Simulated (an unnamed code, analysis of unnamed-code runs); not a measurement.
# Migration in MgH2 (Pbcn): V_H hop (2.6 Å), charge +1, part 2 of 3

Wanted: path and barrier of a jump of H in MgH2 (Pbcn) at charge +1. The case: V_H hop (2.6 Å), in a cell of 96 host atoms with 1 H taken out.

unnamed code; plane-wave PAW DFT, PBEsol; nudged elastic band between two relaxed defect structures at fixed charge in a uniform background.

So far: The starting structure; Relaxation of the start point, charge +1.

## 3. Relaxation of the end point, charge +1

Level of this step: plane-wave PAW DFT, PBEsol; relaxation of all atoms of a defect supercell at fixed charge in a uniform background (unnamed code).

The end point is relaxed in the same cell and settings, so that the two energies compare. Atoms more than 3.2 Å from the middle of the hop start where the first relaxation left them, the nearer ones on or close to their ideal places, with small random displacements.

Contents of qp1_c96k1s.end/input.yaml:

```yaml
crystal:
  lattice:
    - [8.95206302, 0.0, 0.0]
    - [0.0, 10.78733776, 0.0]
    - [0.0, 0.0, 9.78929049]
  atoms:
    - { symbol: Mg, position: [0.2486271, 0.41532525, 0.37358835] }
    - { symbol: Mg, position: [0.00492177, 0.33180457, 0.11863468] }
[... 11 atom lines left out ...]
    - { symbol: Mg, position: [0.0, 0.33476594, 0.625] }
[... 34 atom lines left out ...]
    - { symbol: Mg, position: [0.75, 0.41523406, 0.375] }
[... 5 atom lines left out ...]
    - { symbol: H, position: [0.88500207, 0.3030364, 0.46055013] }
[... 5 atom lines left out ...]
    - { symbol: Mg, position: [0.75, 0.41523406, 0.875] }
    - { symbol: Mg, position: [0.5, 0.33476594, 0.625] }
[... 2 atom lines left out ...]
    - { symbol: H, position: [0.636154, 0.445534, 0.540094] }
    - { symbol: H, position: [0.61499793, 0.3030364, 0.78944987] }
[... 2 atom lines left out ...]
    - { symbol: H, position: [0.61499793, 0.1969636, 0.53944987] }
    - { symbol: H, position: [0.88500207, 0.1969636, 0.71055013] }
[... 9 atom lines left out ...]
    - { symbol: H, position: [0.86499793, 0.5530364, 0.46055013] }
[... 5 atom lines left out ...]
    - { symbol: Mg, position: [0.75, 0.58476594, 0.625] }
[... 8 atom lines left out ...]
    - { symbol: H, position: [0.63500207, 0.5530364, 0.78944987] }
total_charge: 1
basis:
  ecutwfc: 420
  xc_grid: 2
hamiltonian:
  xc: pbesol
kpoints:
  mp_grid: { grid: [1, 1, 1], shift: [0.25, 0.25, 0.25] }
scf:
  occupations: { method: fixed }
  max_iter: 120
output:
  forces: true
relax:
  f_tol: 0.02
  max_steps: 70
  random_displacement: { amplitude: 0.01, seed: 9898 }
```

Command:

```sh
$ dft run input.yaml --threads 4 --pin off --max-ram 14131MiB --backend cpu --events-out ev --progress --plain --runs-dir out
```

Numbers of over 12 decimals in the logs are rounded to 6 here.

Output:

```text
[...]
Crystal: 95 atoms, lattice volume = 945.341 Å³
Basis set: ecut = 420 eV, 18469 PW (Γ), exchange–correlation on 120×150×144 points (8 copies of the dense FFT grid, shifted against one another)
Bands: 286, of which v1, the nominal top of the filled ones, is band 191 counted from 1 (190 counted from 0)
Symmetry: 1 space group operations
k-points: 1
[...]
SCF iter   1: F=—  HF=-62192.109966 eV  |F-HF|=—  |Δ(HF+E_count)|=         —  Δρ=9.08e-3  dr2=1.00e0  ethr=1.77e-3  ⟨swp⟩=4.0  Hψ=796  notcnv=0  defer=93
[...]
SCF iter   6: F=-62191.749187 eV  HF=-62191.749187 eV  |F-HF|=7.80e-8  |Δ(HF+E_count)|=   7.94e-7  Δρ=7.32e-6  dr2=5.51e-7  ethr=1.80e-9  ⟨swp⟩=2.0  Hψ=641  notcnv=0
SCF 1 converged in 6 iterations: F = -62191.749187 eV  dr2 = 5.51e-7
[...]
max |Σ_I F_I| component: 3.73e-5 eV/Å
--- Relaxed structure (4 steps of the walk, 4 accepted, 0 SCFs on fresh bases) ---
  F+E_penalty+E_count = -62192.62567377 eV   max|allowed force component| = 7.771e-3 eV/Å
  atoms:
    - { symbol: Mg, position: [0.251958, 0.415397, 0.372983] }
    - { symbol: Mg, position: [0.000512, 0.337249, 0.125568] }
[...]
- { symbol: Mg, position: [0.026096, 0.315642, 0.613006] }
[...]
- { symbol: Mg, position: [0.752218, 0.413998, 0.379430] }
[...]
- { symbol: H, position: [0.891054, 0.300690, 0.461894] }
[...]
- { symbol: Mg, position: [0.729231, 0.409819, 0.898795] }
    - { symbol: Mg, position: [0.500224, 0.334506, 0.624681] }
    [... 2 atoms left out ...]
    - { symbol: H, position: [0.647492, 0.444865, 0.551170] }
    - { symbol: H, position: [0.617573, 0.302217, 0.789158] }
    [... 13 atoms left out ...]
    - { symbol: H, position: [0.869272, 0.551149, 0.470345] }
    [... 5 atoms left out ...]
    - { symbol: Mg, position: [0.737801, 0.603990, 0.616645] }
    [... 8 atoms left out ...]
    - { symbol: H, position: [0.647374, 0.548678, 0.788272] }
[key lines of the parts left out:]
SCF converged after 6 iterations
Free energy (F): -62192.625674 eV
Fermi energy:    2.093234 eV
```

Run time: 25 s. Hardware: 4 threads of Arm Neoverse V2, shared host; peak memory 1.4 GiB; 95 s of CPU time.

Step by step:

```csv
step,energy less that of the first step (eV),largest force component (eV/Å)
1,0.0000,1.1595
2,-0.7001,0.1969
3,-0.8663,0.0581
4,-0.8765,0.0078
```

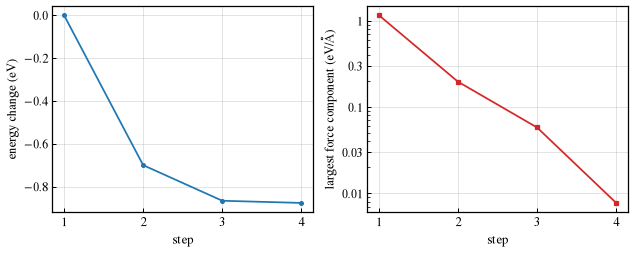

Energy and largest force along the relaxation.

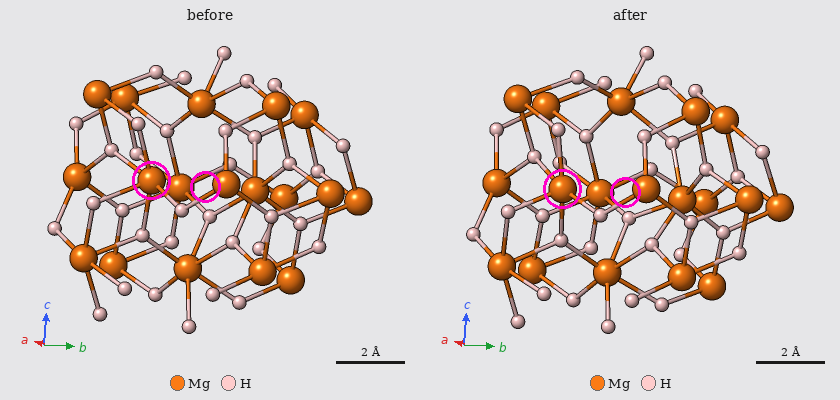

Before and after: the atoms that start within 5 Å of the centre. Mg14, which moves most, is ringed if it is among them. A ring with no atom in it marks the middle of the ideal hop.

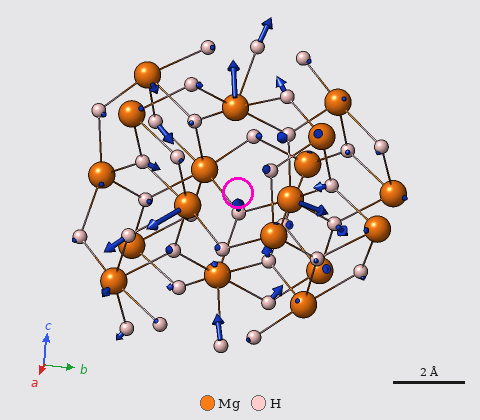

Displacements in the relaxation from the typed sites near the centre, exaggerated; the longest in the cell stands for 0.33 Å. A ring marks the middle of the ideal hop wherever no atom is near it.

The atoms that moved most (Å, from the sites as typed, ahead of the random displacement):

```csv
atom,dx,dy,dz,length
Mg14,0.233,-0.206,-0.117,0.333
Mg61,-0.186,-0.059,0.233,0.304
Mg86,-0.110,0.207,-0.082,0.248
H53,-0.106,-0.053,0.170,0.207
H56,-0.106,0.055,0.168,0.206
H23,0.078,0.129,-0.106,0.184
H22,0.077,-0.129,-0.103,0.182
H65,0.101,-0.007,0.109,0.148
```

Neighbours of H65 at the end:

```csv
atom,distance (Å)
Mg62,1.917
Mg49,1.954
Mg86,2.003
H80,2.425
H95,2.577
H69,2.673
H83,2.746
H66,2.805
H55,2.817
H93,2.825
```

This step gave:

* free energy: -62192.6257 eV
* r.m.s. move of the farther half of the atoms: 0.03523 Å
* largest move from the ideal geometry of this structure, a common shift of the far atoms taken out: 0.3310 Å

The relaxation gained 0.876 eV and ended with a largest force component of 0.0078 eV/Å. The end lies within 1 meV of the start.

(Part 2 of 3 ends here.)

[Logs are printed without paths, hosts, clocks, repeated set-up lines and the standing remarks that a program may print on its own settings, such as how far it seeks lower states.]

[Hosts, paths, dates, database ids (printed as entryN), source tags and the programs' standing remarks are cut or masked in the printed files.]
